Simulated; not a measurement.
# Where Li_Si puts its levels in the gap of SiC (P6_3mc), part 2 of 2

Wanted: the transition levels of a substitutional impurity in SiC (P6_3mc), from a cell of 108 host atoms with 1 Si taken out and 1 Li put in.

Place-levels on r2SCAN runs: charge-transition levels and formation energies with image-charge correction and potential alignment at the atomic sites; PAW set soft_1.

So far: Starting point; The runs of each charge state.

### 3. Levels against the band edges, r2SCAN

A charged cell interacts with its images and the background, and its potential has another zero than the host's. place-levels removes the first by a point-charge model, screened by the static dielectric constant since the ions have relaxed around the charge, and the second by comparing potentials at atoms far from the defect.

The host is a run of the defect-free crystal in the same cutoffs, grids and k-points, so that basis and sampling errors cancel in part in the differences. The host is run in a cell of 12 atoms on a matching mesh. Its band edges are searched through the zone by a band path, so the gap is smaller than, or equal to, that on the mesh. Chemical potentials are energies per atom of Si (diamond) and Li (bcc), run with the same functional and cutoff.

File levels.point.yaml:

```yaml
host:
  run: host.point.run
states: [qm2_M1.point.run, qm1.point.run, qm1_M2.point.run, q0_M1.point.run, q0_M3.point.run, qp1.point.run, qp1_M2.point.run]
geometry_from:
  qm2_M1.point.run: qm2_M1.relax.run
  qm1.point.run: qm1.relax.run
  qm1_M2.point.run: qm1_M2.relax.run
  q0_M1.point.run: q0_M1.relax.run
  q0_M3.point.run: q0_M3.relax.run
  qp1.point.run: qp1.relax.run
  qp1_M2.point.run: qp1_M2.relax.run
  host.point.run: host.relax.run
chemical_potentials:
  Si:
    energy: -639.06578
    dataset: <sha256 of the dataset>
  Li:
    energy: -205.132397
    dataset: <sha256 of the dataset>
epsilon: [7.09, 7.09, 7.35]
static_epsilon: [10.43, 10.43, 10.95]
vertical:
  - { from: qm2_M1.point.run, to: qm2_M1.point_neutral.run }
  - { from: qm1.point.run, to: qm1.point_neutral.run }
  - { from: qm1_M2.point.run, to: qm1_M2.point_neutral.run }
  - { from: qp1.point.run, to: qp1.point_neutral.run }
  - { from: qp1_M2.point.run, to: qp1_M2.point_neutral.run }
```

On the command line:

```sh
> dft place-levels levels.point.yaml -- --threads 4 --pin off --max-ram 15073MiB
```

The log of the run:

```text
[... repeated set-up lines and file paths are left out, and long positions are rounded to six places ...]
(+1/0) 0.020 eV beneath the valence edge, in the valence band
(0/-1) 0.797 eV above the valence edge, 1.572 eV under the conduction edge
(-1/-2) 1.307 eV above the valence edge, 1.061 eV under the conduction edge
formation energy of charge +1: +5.500 eV with the Fermi level at the valence edge
formation energy of charge 0: +5.480 eV with the Fermi level at the valence edge
formation energy of charge -1: +6.276 eV with the Fermi level at the valence edge
formation energy of charge -2: +7.584 eV with the Fermi level at the valence edge
vertical -2 to 0: no energy, since no alignment is typed
  the change from vertical[0].from (qm2_M1.point.run) to vertical[0].to (qm2_M1.point_neutral.run): by its potential at epsilon [7.09, 7.09, 7.35] it stands at 0.610 0.668 0.502, with an rms radius of about 2.9 Å (1.4 1.7 1.9 Å across the planes of the cell's [...]
vertical -1 to 0: no energy, since no alignment is typed
  the change from vertical[1].from (qm1.point.run) to vertical[1].to (qm1.point_neutral.run): by its potential at epsilon [7.09, 7.09, 7.35] it stands at 0.647 0.737 0.472, with an rms radius of about 2.4 Å (1.1 0.6 2.0 Å across the planes of the cell's [...]
vertical -1 to 0: no energy, since no alignment is typed
  the change from vertical[2].from (qm1_M2.point.run) to vertical[2].to (qm1_M2.point_neutral.run): by its potential at epsilon [7.09, 7.09, 7.35] it stands at 0.699 0.760 0.484, with an rms radius of about 2.6 Å (1.6 0.9 1.8 Å across the planes of the cell's [...]
vertical +1 to 0: no energy, since no alignment is typed
  the change from vertical[3].from (qp1.point.run) to vertical[3].to (qp1.point_neutral.run): by its potential at epsilon [7.09, 7.09, 7.35] it stands at 0.614 0.839 0.545, with an rms radius of about 4.2 Å (2.8 1.5 2.7 Å across the planes of the cell's [...]
vertical +1 to 0: no energy, since no alignment is typed
  the change from vertical[4].from (qp1_M2.point.run) to vertical[4].to (qp1_M2.point_neutral.run): by its potential at epsilon [7.09, 7.09, 7.35] it stands at 0.627 0.702 0.492, with an rms radius of about 2.6 Å (1.4 1.4 1.7 Å across the planes of the cell's [...]
  edges by r2scan, gap 2.368 eV; the host is sampled to repeats of 18.47 Å
  the defect's cells are sampled to repeats of 18.47 Å, like sampling
  charge +1: -47701.9333 eV with its correction of +0.008 eV, at epsilon [10.43, 10.43, 10.95], aligned at sites: -0.1590 eV, mean over 73 atomic sites at or beyond 4.62 Å from the host's site at [0.6663, 0.6671, 0.4997] by the defect at [0.6667, 0.6667, [...]
  charge 0: +0.000 eV for its dipole among its images, +0.002 omitted
  charge -1: -47682.2887 eV with its correction of +0.291 eV, at epsilon [10.43, 10.43, 10.95], aligned at sites: -0.1249 eV, mean over 73 atomic sites at or beyond 4.62 Å from the host's site at [0.6663, 0.6671, 0.4997] by the defect at [0.6667, 0.6667, [...]
  charge -2: -47671.5471 eV with its correction of +0.886 eV, at epsilon [10.43, 10.43, 10.95], aligned at sites: -0.1099 eV, mean over 73 atomic sites at or beyond 4.62 Å from the host's site at [0.6663, 0.6671, 0.4997] by the defect at [0.6667, 0.6667, [...]
  charge +1: states[5] (qp1.point.run) stands 0.356 eV higher, with a moment of 0.00 μB against 2.00
  charge 0: states[3] (q0_M1.point.run) stands 0.067 eV higher, with a moment of 1.00 μB against 3.00
  charge -1: states[1] (qm1.point.run) stands 0.320 eV higher, with a moment of 0.00 μB against 2.00
  states[1] (qm1.point.run): levels filled in part (TS 0.009 eV): its energy is of no whole electron's
  of states[6] (qp1_M2.point.run): it parts from the run at its places by a charge that spreads by about 1.4 Å along one vector (1.4 Å or more is wide), by its potential at epsilon [7.09, 7.09, 7.35], taken for that of held ions (one typed too small widens [...]
  of states[4] (q0_M3.point.run): stability_check_not_made
  of states[2] (qm1_M2.point.run): it parts from the run at its places by a charge that spreads by about 1.6 Å along one vector (1.4 Å or more is wide), by its potential at epsilon [7.09, 7.09, 7.35], taken for that of held ions (one typed too small widens [...]
  of states[0] (qm2_M1.point.run): it parts from the run at its places by a charge that spreads by about 1.7 Å along one vector (1.4 Å or more is wide), by its potential at epsilon [7.09, 7.09, 7.35], taken for that of held ions (one typed too small widens [...]
  of states[5] (qp1.point.run): it parts from the run at its places by a charge that spreads by about 2.8 Å along one vector (1.4 Å or more is wide), by its potential at epsilon [7.09, 7.09, 7.35], taken for that of held ions (one typed too small widens it), [...]
  of states[3] (q0_M1.point.run): stability_check_not_made
  of states[1] (qm1.point.run): the host's ions (past the first shell or, of a walk that freed a part, those that it held) aren't shown at rest: they stand up to 0.046 Å off their sites, 0.69 of a continuum's relaxation, the totals under the two constants [...]
  of vertical[0].from (qm2_M1.point.run): stability_check_not_made; [...]
  of vertical[0].to (qm2_M1.point_neutral.run): it set out from the moments of a save, which an earlier run chose (saved_moments_taken); stability_check_not_made
  vertical[1].from (qm1.point.run): levels filled in part (TS 0.009 eV): its energy is of no whole electron's
  of vertical[1].to (qm1.point_neutral.run): stability_check_not_made
  of vertical[2].from (qm1_M2.point.run): its sublattices stand up to 0.0086 Å off the host's, which by the two runs' forces adds about +0.01 eV to its energy against the host's, and moves the band edges: relax the crystal first, and build the cells on it; [...]
  of vertical[2].to (qm1_M2.point_neutral.run): it set out from the moments of a save, which an earlier run chose (saved_moments_taken); stability_check_not_made
  of vertical[3].from (qp1.point.run): it parts from the run at its places by a charge that spreads by about 2.8 Å along one vector (1.4 Å or more is wide), by its potential at epsilon [7.09, 7.09, 7.35], taken for that of held ions (one typed too small [...]
  of vertical[3].to (qp1.point_neutral.run): stability_check_not_made
  of vertical[4].from (qp1_M2.point.run): stability_check_not_made; [...]
  of vertical[4].to (qp1_M2.point_neutral.run): it set out from the moments of a save, which an earlier run chose (saved_moments_taken); stability_check_not_made
```

Elapsed: 1.1 s, on 4 threads of Arm Neoverse V1, shared host.

Levels between the charges placed, in eV above the valence top:

```
        gap (eV)  (+1/0)  (0/−1)  (−1/−2)
r2SCAN      2.37   -0.02    0.80     1.31
```

Corrections by state:

```
charge  moment (μB)  image terms and alignment (eV)  band filling (eV)                                  ε used  over the lowest of its charge, as the program ranks them, band filling apart (eV)
    +1          2.0                           0.008                  -  principal values (10.43, 10.43, 10.95)                                                                              0.000
     0          3.0                           0.000                  -                                       -                                                                              0.000
    −1          2.0                           0.291                  -  principal values (10.43, 10.43, 10.95)                                                                              0.000
    −2          1.0                           0.886                  -  principal values (10.43, 10.43, 10.95)                                                                              0.000
    +1          0.0                          -0.030                  -  principal values (10.43, 10.43, 10.95)                                                                              0.356
     0          1.0                           0.000                  -                                       -                                                                              0.067
    −1          0.0                           0.342                  -  principal values (10.43, 10.43, 10.95)                                                                              0.320
```

The charged structures listed were also run neutral, and place-levels reads from each pair, by the potential or the spins, how wide the charge is by which they differ; that can be the carrier of either run.

```
charge  rms radius (Å)  spread where it is widest against the cell (Å)  wide from (Å)  reading
    +1             2.6                                            1.41           1.39     wide
    −1             2.6                                            1.58           1.39     wide
    −2             2.9                                            1.66           1.39     wide
```

The neutral runs of these pairs need not share the spin of the lowest neutral state, and very wide values only mean spread over the cell.

From the program's caveats on the states, each cut to its opening words:

- charge +1 (2 μB): it parts from the run at its places by a charge that spreads by about 1.4 Å along one vector (1.4 Å or more is wide), by its potential at epsilon [7.09, 7.09, [...]
- charge +1 (2 μB), 0 (3 μB), −1 (2 μB), −2 (1 μB), 0 (1 μB): flagged: stability check not made
- charge −1 (2 μB): it parts from the run at its places by a charge that spreads by about 1.6 Å along one vector (1.4 Å or more is wide), by its potential at epsilon [7.09, 7.09, [...]
- charge −1 (2 μB): the host's ions (past the first shell or, of a walk that freed a part, those that it held) aren't shown at rest: they stand up to 0.035 Å off their sites, 0.65 [...]
- charge −1 (2 μB): its sublattices stand up to 0.0086 Å off the host's, which by the two runs' forces adds about +0.01 eV to its energy against the host's, and moves the band [...]
- charge −2 (1 μB): it parts from the run at its places by a charge that spreads by about 1.7 Å along one vector (1.4 Å or more is wide), by its potential at epsilon [7.09, 7.09, [...]
- charge +1: it parts from the run at its places by a charge that spreads by about 2.8 Å along one vector (1.4 Å or more is wide), by its potential at epsilon [7.09, 7.09, [...]
- charge +1: the host's ions (past the first shell or, of a walk that freed a part, those that it held) aren't shown at rest: they stand up to 0.041 Å off their sites, 0.68 [...]
- charge −1: the host's ions (past the first shell or, of a walk that freed a part, those that it held) aren't shown at rest: they stand up to 0.046 Å off their sites, 0.69 [...]

The host's formation energy from the elements is -0.356 eV per atom; it sets how far the chemical potentials can move.

Limit set by the element alone; other compounds of these elements are not counted. Chemical potentials from the elements' reference states: C 0.00 eV, Si -0.71 eV, Li 0.00 eV. Formation energy by charge state (C-rich; gap 2.37 eV):

```
charge  at valence top (eV)  at conduction bottom (eV)  correction included (eV)
    +1                 4.79                       7.16                      0.01
     0                 4.77                       4.77                      0.00
    −1                 5.56                       3.20                      0.29
    −2                 6.87                       2.13                      0.89
```

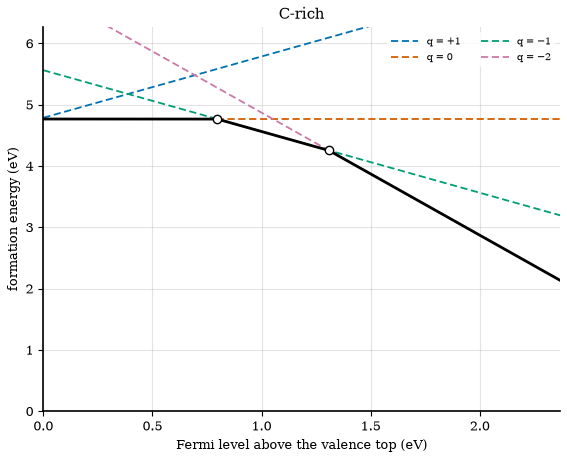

Formation energy against Fermi level; the thick line follows the lowest charge state and circles mark the transition levels.

Limit set by the element alone; other compounds of these elements are not counted. Chemical potentials from the elements' reference states: Si 0.00 eV, C -0.71 eV, Li 0.00 eV. Formation energies (Si-rich), with the Fermi level at the valence top and at the conduction bottom (gap 2.37 eV):

```
charge  at valence top (eV)  at conduction bottom (eV)  correction included (eV)
    +1                 5.50                       7.87                      0.01
     0                 5.48                       5.48                      0.00
    −1                 6.28                       3.91                      0.29
    −2                 7.58                       2.85                      0.89
```

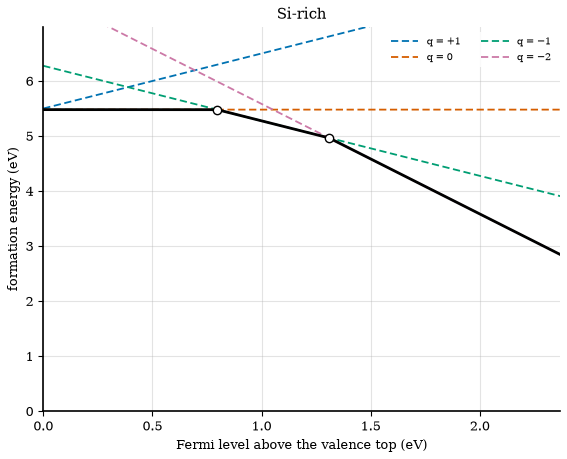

Formation energy against Fermi level; the thick line follows the lowest charge state and circles mark the transition levels.

### 4. Effect of the sampling

The relaxations' own energies give the levels at their sampling, for comparison.

File levels.relax_mesh.yaml:

```yaml
host:
  run: host.relax.run
states: [qm2_M1.relax.run, qm1.relax.run, qm1_M2.relax.run, q0_M1.relax.run, q0_M3.relax.run, qp1.relax.run, qp1_M2.relax.run]
chemical_potentials:
  Si:
    energy: -639.06578
    dataset: <sha256 of the dataset>
  Li:
    energy: -205.132397
    dataset: <sha256 of the dataset>
```

On the command line:

```sh
> dft place-levels levels.relax_mesh.yaml -- --threads 4 --pin off --max-ram 15073MiB
```

The log of the run:

```text
(+1/0) 0.050 eV above the valence edge, 2.328 eV under the conduction edge
(0/-1) 0.587 eV above the valence edge, 1.791 eV under the conduction edge
(-1/-2) 1.262 eV above the valence edge, 1.117 eV under the conduction edge
formation energy of charge +1: +5.787 eV with the Fermi level at the valence edge
formation energy of charge 0: +5.837 eV with the Fermi level at the valence edge
formation energy of charge -1: +6.424 eV with the Fermi level at the valence edge
formation energy of charge -2: +7.685 eV with the Fermi level at the valence edge
  edges by r2scan, gap 2.378 eV; the host is sampled to repeats of 16.00 Å
[... the lines on each state left out ...]
```

Elapsed: 0.32 s, on 4 threads.

Levels between neighbouring charges, in eV above the valence top:

```
                        gap (eV)  (+1/0)  (0/−1)  (−1/−2)
one point at (¼, ¼, ¼)      2.38    0.05    0.59     1.26
  a 2×2×2 shifted mesh      2.37   -0.02    0.80     1.31
```

Going from one point at (¼, ¼, ¼) to a 2×2×2 shifted mesh moves the levels that carry no band-filling term by up to 0.21 eV and formation energies against the elements by up to 0.36 eV.

### 5. Summary of results

| Property | Result |
| --- | --- |
| gap of the host | 2.37 eV (r2SCAN) |
| level (plus 1/0) | 0.02 eV below the valence top |
| level (0/minus 1) | 0.80 eV above the valence top |
| level (minus 1/minus 2) | 1.31 eV above the valence top |
| lowest of the charges placed, just above the valence top (0.02 eV) | 0 |
| lowest of the charges placed, just below the conduction bottom (0.02 eV) | −2 |
| lowest formation energy at mid-gap of the charges run, C-rich | 4.38 eV |
| lowest formation energy at mid-gap of the charges run, Si-rich | 5.09 eV |

Of the charges placed (−2, −1, 0 and +1), the lowest changes at 0.80 eV (0/−1) and 1.31 eV (−1/−2) above the valence top, in a gap of 2.37 eV. (+1/0) lies 0.02 eV from a band edge, less than the doubt on such levels. Charges below −2 were not placed, so these runs say nothing of levels that involve them. States placed: +1 at 2 μB and 0 μB; 0 at 3 μB and 1 μB; −1 at 2 μB and 0 μB; −2 at 1 μB. Other spin states or structures, where not listed, weren't placed. Li is taken at its element; compounds, which aren't counted here, bound the chemical potentials and would shift these formation energies. Going from one point at (¼, ¼, ¼) to a 2×2×2 shifted mesh moves the levels that carry no band-filling term by up to 0.21 eV and formation energies against the elements by up to 0.36 eV. Keep in mind: r2SCAN makes the gap too small and tends to spread out bound carriers; force components of up to 0.54 eV/Å remain in a run at the final settings.

Computed beside measured:

```
                             quantity  measured           r2SCAN
band gap (least gap of the host) (eV)      3.03  2.37 (-0.66 eV)
```

Measured values from arxiv:1806.04908 (2018).

How well it matches: The band gap is off by -0.66 eV: a clear miss. Local and semilocal functionals usually give gaps below the measured ones. Zero-point and thermal motion shift the measured gap.

[Logs are printed without paths, hosts, clocks, repeated set-up lines and the standing remarks that a program may print on its own settings, such as how far it seeks lower states.]

[Hosts, paths, dates, database ids (printed as entryN), source tags and the programs' standing remarks are cut or masked in the printed files.]

[Where a table of states has a column of steps, it counts the stored structures, which are thinned; the runs took as many ionic steps or more.]

[A defect's name tells the site on which it was built; relaxed atoms can leave that site.]

[For some hosts the program warned that the k-mesh of the response run may be too coarse for force constants and the static dielectric constant; such warnings are not shown here.]
